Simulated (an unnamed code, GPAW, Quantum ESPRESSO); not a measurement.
# Angle-resolved view of monolayer PbBiIO2, part 8 of 8

Aim: the bands that angle-resolved photoemission would see on monolayer PbBiIO2, and the vacuum level. Spin–orbit coupling is left out of the bands unless a step names it.

unnamed code, Quantum ESPRESSO 7.5 and GPAW 26.7.0; DFT, LDA, plane-wave PAW, default files, scalar-relativistic (the session's first sound run).

So far. Step 4 (Bands by layer): The largest force component on a free atom is 0.102 eV/Å. The relaxation held a dispersion term that this run leaves out, so the two needn't agree; the term doesn't enter the levels.

## 10. GPAW with atomic orbitals

This step: DFT, LDA, PAW datasets of GPAW, numerical atomic orbitals (LCAO), scalar-relativistic (GPAW 26.7.0).

An atomic-orbital basis pays off in large cells; this run shows what it costs in accuracy.

Input file run.py:

```python
import json
import numpy as np
from ase import Atoms
from ase.parallel import paropen
from gpaw import GPAW, PW, FermiDirac, Mixer, MixerDif, setup_paths

atoms = Atoms(['I', 'Bi', 'O', 'O', 'Pb'],
              cell=[[4.073462, 0.0, 0.0], [0.0, 4.073462, 0.0], [0.0, 0.0, 19.633947]],
              scaled_positions=[[0.5, 0.5, 0.597627], [0.0, 0.0, 0.511233], [0.5, 0.0, 0.451343], [0.0, 0.5, 0.451343], [0.5, 0.5, 0.394911]],
              pbc=(True, True, False))
params = dict(mode='lcao',
              xc='LDA',
              kpts={'size': (6, 6, 1), 'gamma': True},
              occupations=FermiDirac(0.02),
              nbands=-8,
              maxiter=200,
              txt='gs.txt',
              basis='dzp',
              h=0.2,
              mixer=Mixer(0.05, 8, 80),
              poissonsolver={'dipolelayer': 'xy'})
atoms.calc = calc = GPAW(**params)
atoms.get_potential_energy()
ef = calc.get_fermi_level()
nk, ns = len(calc.get_ibz_k_points()), calc.get_number_of_spins()
out = dict(free=atoms.get_potential_energy(force_consistent=True), ef=ef, nel=calc.get_number_of_electrons(), cell=atoms.cell[:], frac=atoms.get_scaled_positions(wrap=False),
           eig=[[calc.get_eigenvalues(k, s) for k in range(nk)] for s in range(ns)], forces=atoms.get_forces(apply_constraint=False))
out['v'] = calc.get_electrostatic_potential().mean(axis=(0, 1))
out['site_potential'] = calc.get_atomic_electrostatic_potentials()
dos = calc.dos(shift_fermi_level=False)
e = ef + np.arange(-30, 12, 0.05)
out['e'], out['dos'] = e - ef, dos.raw_dos(e, width=0.12)
kpts = [[0.5, 0.5, 0.0], [0.475, 0.475, 0.0], [0.45, 0.45, 0.0], [0.425, 0.425, 0.0], ..., [0.5, 0.464286, 0.0]]  # list cut here
bands = calc.fixed_density(kpts=kpts, symmetry='off', txt='bands.txt')
out['band_e'] = [[bands.get_eigenvalues(k, s) for k in range(len(kpts))] for s in range(ns)]
bands.write('bands.gpw', mode='all')
with paropen('out.json', 'w') as f:
    json.dump(out, f, default=lambda a: a.tolist())
```

The run is started by

```bash
$ OMP_NUM_THREADS=1 mpirun -n 4 gpaw python run.py > run.log
```

Numbers of over 12 decimals in the logs are rounded to 6 here.

Output:

```text
__  _  _
 | _ |_)|_||  |
 |__||  | ||/\| - 26.7.0

units:  Angstrom and eV
cores:  4
OpenMP: True

Versions:

Paths:

Git-hashes:

OMP_NUM_THREADS: 1

Environment variables:
  GPAW_CPUPY:          False
  GPAW_DEBUG:          False
  GPAW_MPI_BACKEND:    cgpaw
  GPAW_MPI_OPTIONS:    None
  GPAW_NO_C_EXTENSION: False
  GPAW_NO_GPU_MPI:     False
  GPAW_TRACE:          False
  GPAW_USE_GPUS:       False

Input parameters:
  mode=LCAO(),
  basis={'default': 'dzp'},
  h=0.2,
  kpts=MonkhorstPack(size=(6, 6, 1), gamma=True),
  maxiter=200,
  mixer=Pulay(name='pulay', nmaxold=8, beta=0.05, weight=80, sigma=0.015, g_ss=None),
  nbands=-8,
  occupations=Occupations(name='fermi-dirac', width=0.02, fixmagmom=False),
  poissonsolver=PoissonSolver(dipolelayer='xy'),
  xc=XC(name='LDA')
    .---------.
   /|         |
  / |         |
 *  |         |
 |  |         |
 |  |         |
 |  |         |
 |  |         |
 |  |         |
 |  |         |
 |  |         |
 |  |  I      |
 |  |         |
 |  |         |
 |  |         |
 Bi |         |
 |  | OPb     |
[...]
|  .---------.
 | /         /
 |/         /
 *---------*

Atoms  # Å, Bohr magnetons
|   | symbol |        x |        y |         z |    initial magnetic moments |
|---|--------|----------|----------|-----------|-----------------------------|
| 0 |      I | 2.036731 | 2.036731 | 11.733777 | ( 0.0000,  0.0000,  0.0000) |
| 1 |     Bi | 0.000000 | 0.000000 | 10.037522 | ( 0.0000,  0.0000,  0.0000) |
| 2 |      O | 2.036731 | 0.000000 |  8.861645 | ( 0.0000,  0.0000,  0.0000) |
| 3 |      O | 0.000000 | 2.036731 |  8.861645 | ( 0.0000,  0.0000,  0.0000) |
| 4 |     Pb | 2.036731 | 2.036731 |  7.753662 | ( 0.0000,  0.0000,  0.0000) |

Unit cell  # Å
| periodic |        x |        y |         z |   lengths |    angles |
|----------|----------|----------|-----------|-----------|-----------|
|      yes | 4.073462 | 0.000000 |  0.000000 |  4.073462 | 90.000000 |
|      yes | 0.000000 | 4.073462 |  0.000000 |  4.073462 | 90.000000 |
|       no | 0.000000 | 0.000000 | 19.633947 | 19.633947 | 90.000000 |

Number of symmetries: 8
Symmetry operations  # r_c * U_cc + t_c -> r_c
|   | kind |            matrix            |
|---|------|------------------------------|
| 0 |  E   |  1, 0, 0,  0, 1, 0,  0, 0, 1 |
| 1 |  σ   |  1, 0, 0,  0,-1, 0,  0, 0, 1 |
| 2 |  σ   |  0, 1, 0,  1, 0, 0,  0, 0, 1 |
| 3 |  C4  |  0, 1, 0, -1, 0, 0,  0, 0, 1 |
| 4 |  C4  |  0,-1, 0,  1, 0, 0,  0, 0, 1 |
| 5 |  σ   |  0,-1, 0, -1, 0, 0,  0, 0, 1 |
| 6 |  σ   | -1, 0, 0,  0, 1, 0,  0, 0, 1 |
| 7 |  C2  | -1, 0, 0,  0,-1, 0,  0, 0, 1 |

BZ-sampling:
  Number of BZ points: 36
  Number of IBZ points: 10

  Monkhorst-Pack size: [6, 6, 1]
  Monkhorst-Pack shift: [0.083333, 0.083333, 0.0]

K-points  # in reciprocal-cell coordinates
|   |                                coordinates |     weight |
|---|--------------------------------------------|------------|
| 0 | (  0.00000000,   0.00000000,   0.00000000) | 0.02777778 |
| 1 | (  0.16666667,   0.00000000,   0.00000000) | 0.11111111 |
| 2 | (  0.16666667,   0.16666667,   0.00000000) | 0.11111111 |
| 3 | (  0.33333333,   0.00000000,   0.00000000) | 0.11111111 |
| 4 | (  0.33333333,   0.16666667,   0.00000000) | 0.22222222 |
| 5 | (  0.33333333,   0.33333333,   0.00000000) | 0.11111111 |
| 6 | (  0.50000000,   0.00000000,   0.00000000) | 0.05555556 |
| 7 | (  0.50000000,   0.16666667,   0.00000000) | 0.11111111 |
| 8 | (  0.50000000,   0.33333333,   0.00000000) | 0.11111111 |
| 9 | (  0.50000000,   0.50000000,   0.00000000) | 0.02777778 |

basis functions: 85
Spin-components: 1 (collinear spins)
Bands:           32
Projectors:      27
Spin-degeneracy: 2
Datatype:        <class 'complex'>

  Storage: CPU
  Wave functions: 435_200 bytes (108_800 per core)

Parallelization:
  kpt:    2
  domain: 2
  band:   1

Density:
  Valence electrons: 48.0
  Components: 1
  Grid points: [ 20  20 100]
  Charge: 0.0  # |e|

Potential:
  Grid points: [ 20  20 100]

species:
  I:
    name:    Iodine
    Z:       53.0
    valence: 7
    core:    46
    charge:  0.0  # [|e|]
    file:    I.LDA.gz
    compensation charges:
      type: gauss
      rc: 0.37  # [Å]
      lmax: 2
    cutoffs:
      filter: 2.06  # [Å]
      core: 2.90  # [Å]
    projectors
    | kind |    occ | energy [eV] | rcut [Å] |
    |------|--------|-------------|----------|
    |   5s |  2.000 |     -17.626 |    1.164 |
    |   5p |  5.000 |      -7.241 |    1.164 |
    |    s |        |       9.585 |    1.164 |
    |    p |        |      19.970 |    1.164 |
    |    d |        |       0.000 |    1.164 |

    LCAO basis set for I:
      Name: dzp
      File: I.dzp.basis.gz
      Number of radial functions: 5
      Number of spherical harmonics: 13
        l=0, rc=5.8750 Bohr: 5s-sz confined orbital
        l=1, rc=7.5156 Bohr: 5p-sz confined orbital
        l=0, rc=3.3125 Bohr: 5s-dz split-valence wave
        l=1, rc=4.3750 Bohr: 5p-dz split-valence wave
        l=2, rc=7.5156 Bohr: d-type Gaussian polarization
      Number of RI-basis functions 0

  Bi:
    name:    Bismuth
    Z:       83.0
    valence: 15
    core:    68
    charge:  0.0  # [|e|]
    file:    Bi.LDA.gz
    compensation charges:
      type: gauss
[...]
l=1, rc=5.3281 Bohr: 6p-dz split-valence wave
        l=2, rc=2.7812 Bohr: 5d-dz split-valence wave
        l=2, rc=8.9531 Bohr: d-type Gaussian polarization
      Number of RI-basis functions 0

  O:
    name:    Oxygen
    Z:       8.0
    valence: 6
    core:    2
    charge:  0.0  # [|e|]
    file:    O.LDA.gz
    compensation charges:
      type: gauss
      rc: 0.21  # [Å]
      lmax: 2
    cutoffs:
      filter: 1.17  # [Å]
      core: 0.83  # [Å]
    projectors
    | kind |    occ | energy [eV] | rcut [Å] |
    |------|--------|-------------|----------|
    |   2s |  2.000 |     -23.752 |    0.688 |
    |   2p |  4.000 |      -9.195 |    0.598 |
    |    s |        |       3.459 |    0.688 |
    |    p |        |      18.016 |    0.598 |
    |    d |        |       0.000 |    0.619 |

    LCAO basis set for O:
      Name: dzp
      File: O.dzp.basis.gz
      Number of radial functions: 5
      Number of spherical harmonics: 13
        l=0, rc=4.3438 Bohr: 2s-sz confined orbital
        l=1, rc=5.3906 Bohr: 2p-sz confined orbital
        l=0, rc=2.2969 Bohr: 2s-dz split-valence wave
        l=1, rc=2.8906 Bohr: 2p-dz split-valence wave
        l=2, rc=5.3906 Bohr: d-type Gaussian polarization
      Number of RI-basis functions 0

  Pb:
    name:    Lead
    Z:       82.0
    valence: 14
    core:    68
    charge:  0.0  # [|e|]
    file:    Pb.LDA.gz
    compensation charges:
      type: gauss
      rc: 0.38  # [Å]
      lmax: 2
    cutoffs:
      filter: 2.36  # [Å]
      core: 2.43  # [Å]
    projectors
    | kind |    occ | energy [eV] | rcut [Å] |
    |------|--------|-------------|----------|
    |   6s |  2.000 |     -12.249 |    1.259 |
    |   6p |  2.000 |      -3.713 |    1.275 |
    |   5d | 10.000 |     -21.326 |    1.217 |
    |    s |        |      14.962 |    1.259 |
    |    p |        |      23.498 |    1.275 |
    |    d |        |       5.885 |    1.217 |

    LCAO basis set for Pb:
      Name: dzp
      File: Pb.dzp.basis.gz
      Number of radial functions: 7
      Number of spherical harmonics: 23
        l=0, rc=6.8438 Bohr: 6s-sz confined orbital
        l=1, rc=9.8125 Bohr: 6p-sz confined orbital
        l=2, rc=4.5156 Bohr: 5d-sz confined orbital
        l=0, rc=3.9062 Bohr: 6s-dz split-valence wave
        l=1, rc=5.8750 Bohr: 6p-dz split-valence wave
        l=2, rc=2.7969 Bohr: 5d-dz split-valence wave
        l=2, rc=9.8125 Bohr: d-type Gaussian polarization
      Number of RI-basis functions 0

Reference energy: -1348948.582671  # eV

eigensolver:
  <gpaw.new.lcao.eigensolver.LCAOEigensolver object at 0x6f7b1882060>
density mixing:
  Pulay-Mixer
  Linear mixing parameters: 0.05
  Old densities: 8
  Fourier metric: weight=80, sigma=0.015

occupation numbers:
  Fermi-Dirac:
    width: 0.0200  # eV

FastPoissonSolver using
    Stencil: 6*3+1=19 point O(h^6) finite-difference Laplacian
    FFT axes: [np.int64(0), np.int64(1)]
    FST axes: [np.int64(2)]

Dipole correction along z-axis
xc functional:
  name: None
interpolation: tri-quintic # 5. degree polynomial

convergence criteria:
- Maximum [total energy] change in last 3 cyles: 0.0005 eV / valence electron
- Maximum integral of absolute [dens]ity change: 0.0001 electrons / valence electron
- Maximum integral of absolute [eigenst]ate change: 4e-08 eV^2 / valence electron
maximum number of iterations: 200

SCF iterations
|iter     |      energy | eigst |  dens |
|---------|-------------|-------|-------|
|iter:   1|  -27.461342 |      c|       |
|iter:   2|  -26.845811 |      c| -1.15 |
|iter:   3|  -25.766781 |      c| -1.20 |
|iter:   4|  -25.799885 |      c| -1.45 |
|iter:   5|  -25.727564 |      c| -1.49 |
|iter:   6|  -25.571226 |      c| -1.54 |
|iter:   7|  -25.624816 |      c| -2.17 |
|iter:   8|  -25.558340 |      c| -1.87 |
|iter:   9|  -25.557776 |      c| -2.80 |
|iter:  10|  -25.557675c|      c| -2.65 |
|iter:  11|  -25.556771c|      c| -2.81 |
|iter:  12|  -25.556723c|      c| -3.36 |
|iter:  13|  -25.556703c|      c| -3.57 |
|iter:  14|  -25.556704c|      c| -4.26c|

Converged in 14 steps
Energy contributions relative to reference atoms: (reference = -1348948.582671)

Energy contributions:
  Kinetic:          35.128540
  Coulomb:         -33.334841
  Zero:              0.680740
  External:          0.000000
  Xc:              -28.031143
  Entropy:          -0.000000
  Spinorbit:         0.000000
  ----------------------------
  Free energy:     -25.556704
  Extrapolated:    -25.556704

dipole moment: (-27.469436, -27.469436, -0.197468)  # |e|*Ang

Fermi level: -4.629
Eigenvalues  # (at kpt = [0.000, 0.000, 0.000])
| band index |      eig [eV] | occ [0-2] |
|------------|---------------|-----------|
|          0 |       -27.969 |     2.000 |
|        ... |               |           |
|         16 |       -10.262 |     2.000 |
|         17 |        -7.543 |     2.000 |
|         18 |        -7.543 |     2.000 |
|         19 |        -7.359 |     2.000 |
|         20 |        -6.674 |     2.000 |
|         21 |        -6.046 |     2.000 |
|         22 |        -6.046 |     2.000 |
|         23 |        -6.016 |     2.000 |
|         24 |        -3.912 |     0.000 |
|         25 |        -3.276 |     0.000 |
|         26 |        -0.772 |     0.000 |
|         27 |        -0.772 |     0.000 |
|         28 |         1.168 |     0.000 |
|         29 |         1.168 |     0.000 |
|         30 |         3.050 |     0.000 |
|         31 |         5.352 |     0.000 |

Gap: 1.599 eV
Transition (v -> c):
  (s=0, k=6, n=23, [0.50, 0.00, 0.00]) -> (s=0, k=0, n=24, [0.00, 0.00, 0.00])
Direct/indirect transitions are different
Direct gap: 2.104 eV
Transition at: (s=0, k=0, n=23, [0.00, 0.00, 0.00])
vacuum-level: 0.000  # V
Workfunctions: 5.705, 3.552 eV (top, bottom)

Forces  # eV/Ang
|       x |       y |        z |
|---------|---------|----------|
| 0.00000 | 0.00000 |  0.11339 |  # I    0
| 0.00000 | 0.00000 |  0.27556 |  # Bi   1
| 0.00000 | 0.00000 | -0.12856 |  # O    2
| 0.00000 | 0.00000 | -0.12856 |  # O    3
| 0.00000 | 0.00000 | -0.32787 |  # Pb   4

```

Numbers from this step:

- free energy: -25.56 eV
- Fermi energy: -4.629 eV
- gap on the k-mesh: 1.599 eV
- ionisation potential, upper face: 6.587 eV
- upper vacuum level less the lowest empty level (Kohn–Sham affinity): 4.988 eV
- ionisation potential, lower face: 4.434 eV

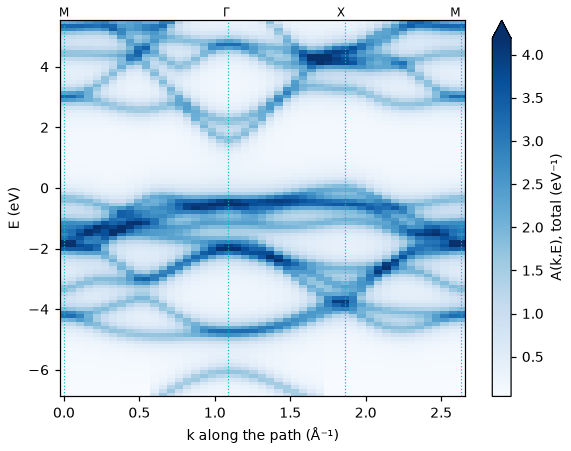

A(k,E), total over k along the path and E. Zero: valence-band maximum.

Peaks of A(k,E) at the labelled points: for each region the eleven nearest the zero at most, each over 6 % of that point's highest, and the highest may be left out; weight and spread sum the levels within three half widths or 0.3 eV, so near peaks share levels. Peaks of the spectral function, the first 40 of 88 rows:

| point | weight on | E (eV) | A (1/eV) | weight near the peak | rms spread of levels (eV) |
| --- | --- | --- | --- | --- | --- |
| M | total | -4.18 | 3.316 | 2 | 0 |
| M | total | -3.32 | 1.886 | 1 | 0 |
| M | total | -1.88 | 5.073 | 4 | 0.203 |
| M | total | -1.4 | 3.07 | 5 | 0.3 |
| M | total | -0.36 | 1.857 | 1 | 0 |
| M | total | 3 | 3.264 | 2 | 0 |
| M | total | 4.42 | 1.835 | 1 | 0 |
| M | total | 5.32 | 3.358 | 2 | 0 |
| M | top | -4.18 | 0.612 | 0.364 | 0 |
| M | top | -3.32 | 0.356 | 0.176 | 0 |
| M | top | -1.9 | 2.193 | 1.376 | 0.022 |
| M | top | -0.36 | 0.952 | 0.572 | 0 |
| M | top | 3 | 0.512 | 0.31 | 0 |
| M | top | 4.42 | 0.486 | 0.284 | 0 |
| M | top | 5.32 | 0.439 | 0.258 | 0 |
| M | middle | -4.18 | 1.244 | 0.765 | 0 |
| M | middle | -3.32 | 0.457 | 0.234 | 0 |
| M | middle | -1.86 | 0.762 | 0.687 | 0.226 |
| M | middle | -1.38 | 0.734 | 0.962 | 0.306 |
| M | middle | -0.38 | 0.195 | 0.083 | 0 |
| M | middle | 3 | 0.855 | 0.523 | 0 |
| M | middle | 4.42 | 0.639 | 0.361 | 0 |
| M | middle | 5.32 | 0.954 | 0.572 | 0 |
| M | bottom | -4.18 | 0.87 | 0.532 | 0 |
| M | bottom | -3.32 | 0.271 | 0.123 | 0 |
| M | bottom | -1.84 | 1.378 | 0.995 | 0.159 |
| M | bottom | -0.36 | 0.244 | 0.118 | 0 |
| M | bottom | 3 | 1.4 | 0.867 | 0 |
| M | bottom | 4.44 | 0.216 | 0.067 | 0 |
| M | bottom | 5.32 | 1.474 | 0.891 | 0 |
| Γ | total | -6.06 | 1.684 | 1 | 0 |
| Γ | total | -4.76 | 3.261 | 2 | 0 |
| Γ | total | -2 | 4.321 | 3 | 0.087 |
| Γ | total | -1.16 | 2.338 | 1 | 0 |
| Γ | total | -0.52 | 5.013 | 3 | 0.014 |
| Γ | total | 1.6 | 1.823 | 1 | 0 |
| Γ | total | 2.22 | 1.805 | 1 | 0 |
| Γ | total | 4.74 | 3.247 | 2 | 0 |
| Γ | top | -1.14 | 0.954 | 0.424 | 0 |
| Γ | top | -0.54 | 2.964 | 1.826 | 0.01 |

The planar mean, electrostatic potential oscillates, so the rows of the table below give means over windows of 1 Å about each position, cut where the curve ends. Its maxima inside the range that stand out by 2 % of the span (Å: eV): 8.4: -4.61, 9.3: -4.05, 10.9: -2.37. Its minima: 7.8: -11.3, 8.8: -10.3, 10.0: -11.6, 11.7: -11.5.

From the valence-band maximum. Planar mean, electrostatic potential against z; means over each step:

```csv
z (Å),"planar mean, electrostatic potential (eV)"
0,4.54
1,4.43
2,4.43
3,4.43
4,4.43
5,4.41
6,4.01
7,-1.27
8,-8.26
9,-6.90
10,-9.12
11,-4.55
12,-6.57
13,5.09
14,6.55
15,6.59
16,6.59
17,6.59
18,6.59
19,6.59
```

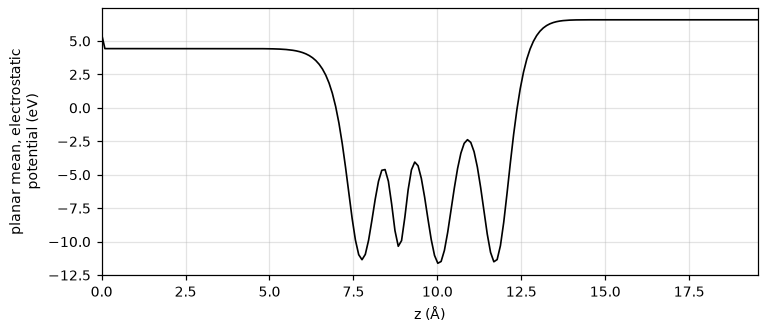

Planar mean, electrostatic potential, plotted against z.

The DOS has structure finer than the step of the table below, so its rows give means over 1 eV, whole bins alone (the curve runs from -23.8 to 7.93 eV). Peaks (eV: height): -22.4: 41.3, -17.4: 7.04, -15.8: 25.7, -2.7: 8.03, -1.3: 7.92, -0.5: 8.59, 4.3: 7.05.

The DOS by E, zero at the valence-band maximum; means over each step:

| E (eV) | DOS (states/eV/cell) |
| --- | --- |
| -23 | 1.53 |
| -22 | 8.47 |
| -21 | 0 |
| -20 | 0 |
| -19 | 5.6e-4 |
| -18 | 1.94 |
| -17 | 2.06 |
| -16 | 6.92 |
| -15 | 3.07 |
| -14 | 0.00400 |
| -13 | 0 |
| -12 | 0.549 |
| -11 | 1.52 |
| -10 | 1.38 |
| -9 | 0.566 |
| -8 | 0.629 |
| -7 | 1.08 |
| -6 | 0.284 |
| -5 | 1.73 |
| -4 | 2.37 |
| -3 | 3.29 |
| -2 | 2.82 |
| -1 | 5.71 |
| 0 | 2.07 |
| 1 | 0.0100 |
| 2 | 0.244 |
| 3 | 2.34 |
| 4 | 3.77 |
| 5 | 3.12 |
| 6 | 1.87 |
| 7 | 0.650 |

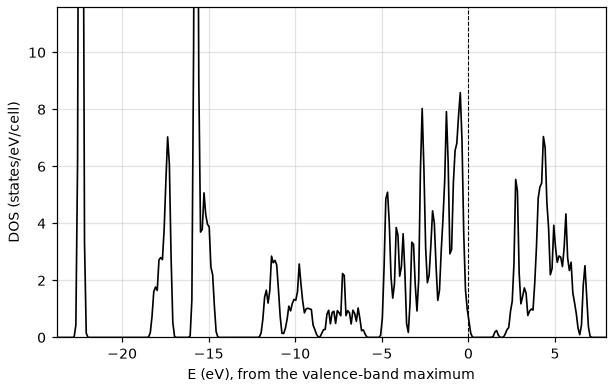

DOS against E. The peaks of deep states run off the scale.

Levels are drawn here with a half width of 0.2 eV, so heights of A(k,E) don't compare between steps with other widths.

## 11. One cell, several programs

Each program ran the same cell and functional with its own potentials and basis. Levels are from each run's zero of energy. The LCAO run uses a double-zeta polarised basis, which isn't converged: its levels can miss those of plane waves by tenths of an eV or more, filled ones included.

```
                             quantity  unnamed    QE   GPAW  GPAW LCAO
ionisation potential, upper face (eV)    6.70   6.70   6.71       6.59
                      level at M (eV)   -1.84  -1.83  -1.81      -1.82
                      level at M (eV)   -1.43  -1.42  -1.44      -1.41
                      level at M (eV)   -1.17  -1.16  -1.18      -1.16
                      level at M (eV)   -0.39  -0.39  -0.39      -0.35
                      level at Γ (eV)   -1.24  -1.24  -1.22      -1.16
                      level at Γ (eV)   -0.58  -0.57  -0.57      -0.54
                      level at Γ (eV)   -0.51  -0.51  -0.51      -0.51
                      level at Γ (eV)    1.64   1.63   1.63       1.60
                      level at X (eV)   -1.12  -1.11  -1.10      -1.09
                      level at X (eV)   -0.56  -0.57  -0.54      -0.54
                      level at X (eV)   -0.55  -0.54  -0.54      -0.54
                      level at X (eV)    0.00   0.00   0.00       0.00
```

## 12. Summary of results

```json
{"ionisation potential": "6.70 eV (upper face; lower face 4.47 eV)", "electron affinity (Kohn–Sham)": "5.06 eV (slab's lowest empty level against the upper vacuum)"}
```

In words: The valence top of monolayer PbBiIO2 lies 6.70 eV (upper face; lower face 4.47 eV) below the vacuum and the lowest empty level 5.06 eV below the vacuum of the upper face. The gap on the path is indirect, from X to Γ. At 21.2 eV the valence spectrum has its highest listed peaks within 9.65 eV at 0.6 eV (I 5p), 1.2 eV (I 5p), 2.1 eV (O 2p), 2.6 eV (O 2p) and 4.0 eV (O 2p). At 1486.7 eV the valence spectrum has its highest listed peaks within 13 eV at 0.6 eV (I 5p) and 11.3 eV (I 5s), and the deeper Bi 5d line at 22.2 eV is higher still (without the spin–orbit splitting that a measurement shows). The shell named is the one with most of the intensity, cross sections included, not always the one with most states there. The plane-wave programs agree on the ionisation potential, upper face to 0.01 eV. Over the 12 levels in this table, those of QE differ from the unnamed code's by 0.005 eV on average and 0.009 eV at most, matching each to the nearest level within 0.3 eV. Over the 12 levels in this table, those of GPAW differ from the unnamed code's by 0.011 eV on average and 0.033 eV at most, matching each to the nearest level within 0.3 eV. Over the 12 levels in this table, those of GPAW LCAO differ from the unnamed code's by 0.025 eV on average and 0.071 eV at most, matching each to the nearest level within 0.3 eV. The structure comes from a computed Materials Project entry, not from a measurement. The in-plane lattice is the parent's, not this functional's own, and band edges are sensitive to such strain. Semilocal functionals put filled localised shells such as Bi 5d too near the top of the filled states. Spin–orbit coupling is left out, which matters for the heavy atoms here. The affinity uses the Kohn–Sham gap, which is too small, so the true affinity is lower and the true ionisation potential usually higher.

[Logs are printed without paths, hosts, clocks, repeated set-up lines and the standing remarks that a program may print on its own settings, such as how far it seeks lower states.]

[Hosts, paths, dates, database ids (printed as entryN), source tags and the programs' standing remarks are cut or masked in the printed files.]

[Maps of the electrostatic potential energy from the unnamed code leave out the sawtooth potential of an applied field or a dipole correction, so their vacuum need not be flat; work functions include it.]
